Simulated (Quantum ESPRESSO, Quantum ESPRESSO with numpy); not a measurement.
# MgO (Periclase): polar coupling, polarons and model mobilities

Wanted: Fröhlich constants, polaron energies and a first estimate of mobilities in MgO (Periclase).

Main program and level: Quantum ESPRESSO 7.5; DFT PBEsol, scalar-relativistic, plane waves, PseudoDojo norm-conserving pseudopotentials.

The database entry behind the starting cell differs from later determinations by our own check (about 0.1 % long), so it need not match the best structure at ambient conditions.

**1. Starting point**

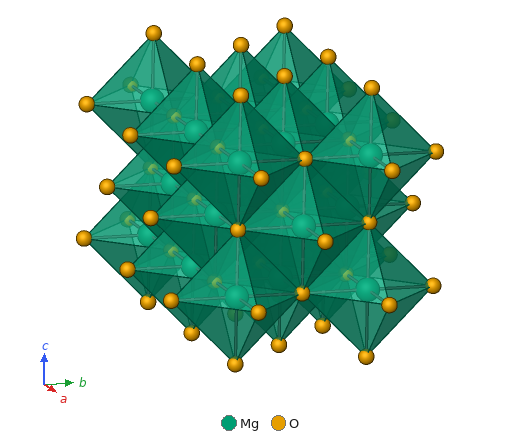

The cell as given, slightly off an axis (magnesium teal, oxygen orange). 2×1×1 cells are drawn. This picture shows the conventional cell, with its axes. Some periodic images of atoms are drawn too.

**2. Ground state**

The self-consistent density of the unstrained cell, on which its band runs build.

File scf.in:

```
&CONTROL
  calculation = 'scf'
  prefix      = 'x'
  outdir      = './tmp'
  pseudo_dir  = './pseudo'
  tprnfor     = .true.
  tstress     = .true.
/
&SYSTEM
  ibrav       = 0
  nat         = 2
  ntyp        = 2
  ecutwfc     = 84.0
  occupations = 'fixed'
  nbnd        = 10
/
&ELECTRONS
  conv_thr         = 1.0d-12
  mixing_beta      = 0.7
  electron_maxstep = 100
/
ATOMIC_SPECIES
 Mg     24.3050  Mg.upf
 O      15.9990  O.upf
CELL_PARAMETERS angstrom
     0.000000000    2.108500000    2.108500000
     2.108500000    0.000000000    2.108500000
     2.108500000    2.108500000    0.000000000
ATOMIC_POSITIONS crystal
 Mg     0.000000000   0.000000000   0.000000000
 O      0.500000000   0.500000000   0.500000000
K_POINTS automatic
 10 10 10 0 0 0
```

Run with:

```console
$ OMP_NUM_THREADS=1 mpirun -n 8 pw.x -nk 8 -in scf.in > scf.out
```

Log:

```text
Program PWSCF v.7.5

     This program is part of the open-source Quantum ESPRESSO suite
     for quantum simulation of materials; please cite
         "P. Giannozzi et al., J. Phys.:Condens. Matter 21 395502 (2009);
         "P. Giannozzi et al., J. Phys.:Condens. Matter 29 465901 (2017);
         "P. Giannozzi et al., J. Chem. Phys. 152 154105 (2020);
     in publications or presentations arising from this work. More details at

     Message from routine setup:
[...]
Total force =     0.000000     Total SCF correction =     0.000000

     Computing stress (Cartesian axis) and pressure

          total   stress  (Ry/bohr**3)                   (kbar)     P=       -3.91
  -0.00002661   0.00000000  -0.00000000           -3.91        0.00       -0.00
   0.00000000  -0.00002661   0.00000000            0.00       -3.91        0.00
  -0.00000000   0.00000000  -0.00002661           -0.00        0.00       -3.91

     Writing all to output data dir ./tmp/x.save/ :
     XML data file, charge density, pseudopotentials, collected wavefunctions

   JOB DONE.
[key lines of the parts left out:]
!    total energy              =    -151.82418801 Ry
convergence has been achieved in  12 iterations
```

Run time: 2.6 s. Hardware: 8 MPI ranks of Arm Neoverse V2, shared host; peak memory 0.08 GiB.

This step gave:

```
free energy                  : -2065.6733 eV
energy per atom              : -1032.8367 eV
volume per atom              : 9.374 Å³
pressure                     : -0.391 GPa
gap on the ground-state mesh : 4.631 eV
```

At this level the gap is 4.63 eV on the k-mesh of the self-consistent run, which can miss the band edges.

**3. Curvature at the band edges**

The curvature is taken from levels at small steps around each extremum, in 13 directions and at two step lengths.

File bands.in:

```
&CONTROL
  verbosity = 'high'
  calculation = 'bands'
  prefix      = 'x'
  outdir      = './tmp'
  pseudo_dir  = './pseudo'
/
&SYSTEM
  nbnd = 16
  ibrav       = 0
  nat         = 2
  ntyp        = 2
  ecutwfc     = 84.0
  occupations = 'fixed'
/
&ELECTRONS
  diago_full_acc = .true.
  diago_thr_init = 1.0d-9
  conv_thr         = 1.0d-12
  mixing_beta      = 0.7
  electron_maxstep = 100
/
ATOMIC_SPECIES
 Mg     24.3050  Mg.upf
 O      15.9990  O.upf
CELL_PARAMETERS angstrom
     0.000000000    2.108500000    2.108500000
     2.108500000    0.000000000    2.108500000
     2.108500000    2.108500000    0.000000000
ATOMIC_POSITIONS crystal
 Mg     0.000000000   0.000000000   0.000000000
 O      0.500000000   0.500000000   0.500000000
K_POINTS crystal
 106
   0.000000000  0.000000000  0.000000000 1
   0.000000000  0.002684626  0.002684626 1
   0.002684626  0.000000000  0.002684626 1
   0.002684626  0.002684626  0.000000000 1
   0.001898317  0.001898317  0.003796634 1
  -0.001898317  0.001898317  0.000000000 1
   0.001898317  0.003796634  0.001898317 1
  -0.001898317  0.000000000  0.001898317 1
      [... 98 more points cut here ...]
```

Run with:

```console
$ OMP_NUM_THREADS=1 mpirun -n 8 pw.x -nk 8 -in bands.in > bands.out
```

Log:

```text
[banner, memory and clock lines left out]
Program PWSCF v.7.5

     Atomic positions and unit cell read from directory:
     ./tmp/x.save/

     Message from routine setup:
     using ibrav=0 with symmetry is DISCOURAGED, use correct ibrav instead

     G-vector sticks info

     bravais-lattice index     =            0
     lattice parameter (alat)  =       5.6349  a.u.
     unit-cell volume          =     126.5166 (a.u.)^3
     number of atoms/cell      =            2
     number of atomic types    =            2
     number of electrons       =        16.00
[...]
k = 0.0038-0.0000 0.0000 (  1639 PWs)   bands (ev):

   -64.0520 -30.9944 -30.9944 -30.9944  -9.2246   7.8924   7.8929   7.8929
[...]
k =-0.0000 0.0038 0.0000 (  1639 PWs)   bands (ev):

[...]
k = 0.0000-0.0000 0.0038 (  1639 PWs)   bands (ev):

[...]
[... levels at further points cut ...]
          k = 0.0082-0.0082-0.0082 (  1639 PWs)   bands (ev):

   -64.0520 -30.9945 -30.9944 -30.9944  -9.2232   7.8827   7.8921   7.8921
    12.5336  23.6312  23.6622  23.6622  27.3889  29.4450  29.4450  31.9980

     XML data file, pseudopotentials, collected wavefunctions
```

It took 3.2 s on 8 MPI ranks; peak memory 0.09 GiB.

This step gave:

```yaml
gap: 4.631 eV
least_direct_gap_at_the_extrema: 4.631 eV
```

Principal masses from central differences at 0.008 and 0.03 1/Å; none where several bands meet, where no mass tensor could be fitted or where the gap at the point is too small for a parabola; 0.04 and 0.08 1/Å away from Γ, extrapolated to zero step, since the plane-wave count jumps with k. Band extrema:

```
      band  point  k1  k2  k3  valleys in the zone  degeneracy  E - E_VBM (eV)  direct gap there (eV)  m1 (m_e)  m2 (m_e)  m3 (m_e)  DOS mass of one valley (m_e)  conductivity mass (m_e)  non-parabolicity (1/eV)
conduction      Γ   0   0   0                    1           1           4.631                  4.631     0.343     0.343     0.343                         0.343                    0.343                        -
   valence      Γ   0   0   0                    1           3               0                  4.631         -         -         -                             -                        -                        -
```

The refined gap is 4.631 eV, within a few meV of the value on the ground-state mesh. The valence top is threefold here, which spin–orbit coupling would split.

**4. Deformation potentials**

Levels of different cells share no zero. Differences between bands need none; single edges are taken against the potential at the nuclei and a deep semicore band.

This step: DFT PBEsol, scalar-relativistic, plane waves, PseudoDojo norm-conserving pseudopotentials (Quantum ESPRESSO with numpy post-processing).

This step gave:

```yaml
bulk_modulus: 156.4 GPa
conduction_volume_potential: -6.177 eV, from the deepest semicore band
valence_volume_potential: 3.486 eV, from the deepest semicore band
c11: 290 GPa
c12: 89.2 GPa
c44: 144.2 GPa
shear_deformation_potential_b: 0.727 eV (Bir-Pikus, valence band at Γ)
shear_deformation_potential_d: -4.349 eV (Bir-Pikus, valence band at Γ)
effective_acoustic_potentials: 6.18, 6.15 eV, electrons and holes, as the scattering model takes them: the volume part, with a shear part where a uniaxial potential or b and d were obtained; below cubic symmetry the r.m.s. over the strain directions that were run, each counted once
volume_deformation_potential_of_the_gap: -9.663 eV, dE_gap/dlnV
pressure_coefficient_of_the_gap: 61.8 meV/GPa
```

Central differences at +-0.01; hydro per unit volume strain; trig: xy = yz = xz; mean over a degenerate set; potential at the nuclei: smooth potential under a Gaussian of 0.2 Å, mean over atoms; neither reference gives absolute potentials. Deformation, by row:

```
strain        band  point  kx (Å⁻¹)  ky (Å⁻¹)  kz (Å⁻¹)  dE/d(strain), from the electrostatic potential at the nuclei (eV)  the same from the deepest semicore band (eV)  lowest branch less the mean (eV)  highest branch less the mean (eV)
 hydro  conduction      Γ         0         0         0                                                             -7.528                                        -6.177                                 -                                  -
 hydro     valence      Γ         0         0         0                                                              2.135                                         3.486                                 0                                  0
    zz  conduction      Γ         0         0         0                                                              -7.52                                        -6.167                                 -                                  -
    zz     valence      Γ         0         0         0                                                              2.135                                         3.488                            -0.727                              1.453
  trig  conduction      Γ         0         0         0                                                             -0.084                                        -0.078                                 -                                  -
  trig     valence      Γ         0         0         0                                                              0.007                                         0.014                            -15.07                              7.533
```

One per cent more volume, by uniform scaling, moves the gap of 4.63 eV by -97 meV.

**5. Zone-centre phonons and dielectric response**

Polar scattering is set by the two dielectric constants and the longitudinal optical modes, which linear response at the zone centre gives.

This step: DFT PBEsol, scalar-relativistic, plane waves, PseudoDojo norm-conserving pseudopotentials (Quantum ESPRESSO 7.5).

File ph.in:

```
phonons
&INPUTPH
  prefix = 'x'
  outdir = './tmp'
  fildyn = 'g.dyn'
  tr2_ph = 1.0d-16
  epsil  = .true.
/
0.000000000 0.000000000 0.000000000
```

scf.in is that of step 2.

Run with:

```console
$ OMP_NUM_THREADS=1 mpirun -n 8 ph.x -nk 8 -in ph.in > ph.out
```

Log:

```text
[banner, memory and clock lines left out]
Program PHONON v.7.5

     ./tmp/x.save/

     IMPORTANT: XC functional enforced from input :
     Exchange-correlation= PBESOL
                           (   1   4  10   8   0   0   0)
     Any further DFT definition will be discarded
     Please, verify this is what you really want

     G-vector sticks info

     Reading collected, re-writing distributed wavefunctions in ./tmp/

     Number and degeneracy of irreps per q-point
       N         xq(1)         xq(2)         xq(3)   N irreps
[...]
freq (    1) =      -0.722351 [THz] =     -24.095025 [cm-1]
     freq (    2) =      -0.722351 [THz] =     -24.095025 [cm-1]
     freq (    3) =      -0.722351 [THz] =     -24.095025 [cm-1]
     freq (    4) =      11.491280 [THz] =     383.307847 [cm-1]
     freq (    5) =      11.491280 [THz] =     383.307847 [cm-1]
     freq (    6) =      11.491280 [THz] =     383.307847 [cm-1]
 **************************************************************************

     Mode symmetry, O_h (m-3m)  point group:

     freq (   1-   3) =        -24.1  [cm-1]   --> T_1u G_15  G_4- I
     freq (   4-   6) =        383.3  [cm-1]   --> T_1u G_15  G_4- I
```

The job ended after 30 s (8 MPI ranks; peak memory 0.36 GiB; 3.9 min of CPU time).

This step gave:

| Quantity | Value |
| --- | --- |
| Γ frequencies | -24.1, -24.1, -24.1, 383.3, 383.3, 383.3 cm⁻¹ (negative: imaginary), no sum rule, no LO-TO term |
| Γ symmetry | T_1u G_15 G_4- I, T_1u G_15 G_4- I, T_1u G_15 G_4- I, T_1u G_15 G_4- I, T_1u G_15 G_4- I, T_1u G_15 G_4- I |

ε∞:

```
3.24 0.00 0.00
0.00 3.24 0.00
0.00 0.00 3.24
```

Born charge (rows field, columns displacement), before the sum rule (e), principal values of the symmetric part by kind of site:

```
atom  atoms with these values    low  middle   high   mean
 Mg1                        1   1.99    1.99   1.99   1.99
  O2                        1  -1.99   -1.99  -1.99  -1.99
```

In full for Mg1:

```
1.99 0.00 0.00
0.00 1.99 0.00
0.00 0.00 1.99
```

Normalised displacements of the dynamical-matrix file; no sum rule. The modes at Γ (shares of kinetic energy by element, %) (negative means imaginary):

```
mode  frequency (cm⁻¹)          symmetry  Mg %  O %
   1             -24.1  T_1u G_15 G_4- I    59   41
   2             -24.1  T_1u G_15 G_4- I    59   41
   3             -24.1  T_1u G_15 G_4- I    59   41
   4             383.3  T_1u G_15 G_4- I    41   59
   5             383.3  T_1u G_15 G_4- I    41   59
   6             383.3  T_1u G_15 G_4- I    41   59
```

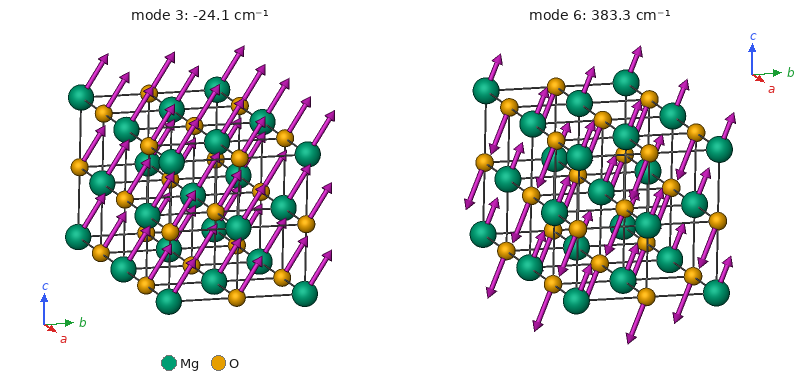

Displacement patterns of modes 3 and 6 at Γ; arrows are exaggerated. 2×1×1 conventional cells are drawn. Some periodic images of atoms are drawn too.

**6. Modes, infrared intensities and the static constant**

The dynamical matrix is diagonalised with the sum rule, and the modes' dipoles give the ionic part of the static constant.

File dynmat.in:

```
&INPUT
  fildyn = 'g.dyn'
  asr    = 'simple'
  fileig = 'dynmat.eig'
  lperm  = .true.
/
```

Run with:

```console
$ dynmat.x -in dynmat.in > dynmat.out
```

Log:

```text
[banner, memory and clock lines left out]
Program DYNMAT v.7.5

     Reading Dynamical Matrix from file g.dyn
     ...Force constants read
     ...epsilon and Z* read
     A direction for q was not specified:TO-LO splitting will be absent

     Polarizability (A^3 units)
     multiply by 0.572985 for Clausius-Mossotti correction
         3.335503   -0.000000   -0.000000
         0.000000    3.335503   -0.000000
        -0.000000   -0.000000    3.335503

     IR activities are in (D/A)^2/amu units

# mode   [cm-1]    [THz]      IR
    1      0.00    0.0000    0.0000
    2      0.00    0.0000    0.0000
    3      0.00    0.0000    0.0000
    4    384.74   11.5343    9.4381
    5    384.74   11.5343    9.4381
    6    384.74   11.5343    9.4381

Electronic dielectric permittivity tensor (relative, adimensional)
[...]
... with zone-center polar mode contributions
[...]
0.000000   10.489278   -0.000000
        -0.000000   -0.000000   10.489278
```

The job ended after 0.47 s (1 thread; peak memory 0.36 GiB).

Numbers from this step:

```yaml
frequencies: 0, 0, 0, 384.7, 384.7, 384.7 cm⁻¹
```

Unit eigenvectors of the mass-weighted matrix after the sum rule; no LO-TO term. The modes at Γ (shares of kinetic energy by element, %):

```
mode  frequency (cm⁻¹)          symmetry  Mg %  O %
   1               0.0  T_1u G_15 G_4- I    60   40
   2               0.0  T_1u G_15 G_4- I    60   40
   3               0.0  T_1u G_15 G_4- I    60   40
   4             384.7  T_1u G_15 G_4- I    40   60
   5             384.7  T_1u G_15 G_4- I    40   60
   6             384.7  T_1u G_15 G_4- I    40   60
```

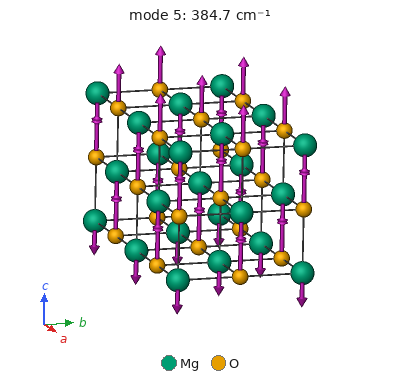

Displacement patterns of mode 5 at Γ; arrows are exaggerated. 2×1×1 conventional cells are drawn. Some periodic images of atoms are drawn too.

Each mode apart, no LO-TO term. Lines of the infrared spectrum (strongest = 100):

```
position (cm⁻¹)  lines merged             label  IR intensity, relative
            385             3  T_1u G_15 G_4- I                     100
```

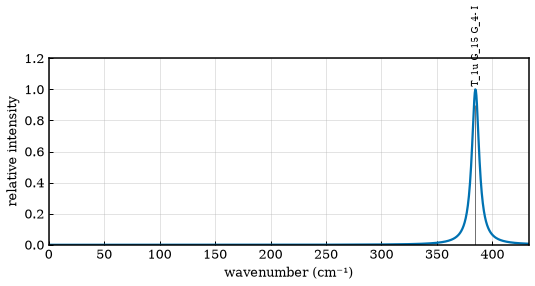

The infrared spectrum, broadened with Lorentzians of width 8 cm⁻¹; bars mark the lines.

ε₀ (ions relaxed, fixed cell):

```
10.49  0.00  0.00
 0.00 10.49  0.00
 0.00  0.00 10.49
```

**7. Zone-centre modes with the field of longitudinal waves**

File dynmat.in:

```
&INPUT
  fildyn = 'g.dyn'
  asr    = 'simple'
  fileig = 'dynmat.eig'
  q(1)   = 1.0
  q(2)   = 0.0
  q(3)   = 0.0
/
```

Run with:

```console
$ dynmat.x -in dynmat.in > dynmat.out
```

Log:

```text
[banner, memory and clock lines left out]
Program DYNMAT v.7.5

     Reading Dynamical Matrix from file g.dyn
     ...Force constants read
     ...epsilon and Z* read

     Polarizability (A^3 units)
     multiply by 0.572985 for Clausius-Mossotti correction
         3.335503   -0.000000   -0.000000
         0.000000    3.335503   -0.000000
        -0.000000   -0.000000    3.335503

     IR activities are in (D/A)^2/amu units

# mode   [cm-1]    [THz]      IR
    1     -0.00   -0.0000    0.0000
    2      0.00    0.0000    0.0000
    3      0.00    0.0000    0.0000
    4    384.74   11.5343    9.4381
    5    384.74   11.5343    9.4381
    6    692.72   20.7671    9.4381
```

It took 0.47 s on 1 thread; peak memory 0.36 GiB.

This step gave:

```
frequencies : 0, 0, 0, 384.7, 384.7, 692.7 cm⁻¹
```

[end of part 1 of 2]

[Launcher and loader lines and one remark on files are left out of these logs.]

[Logs are printed without paths, hosts, clocks, repeated set-up lines and the standing remarks that a program may print on its own settings, such as how far it seeks lower states.]

[Hosts, paths, dates, database ids (printed as entryN), source tags and the programs' standing remarks are cut or masked in the printed files.]
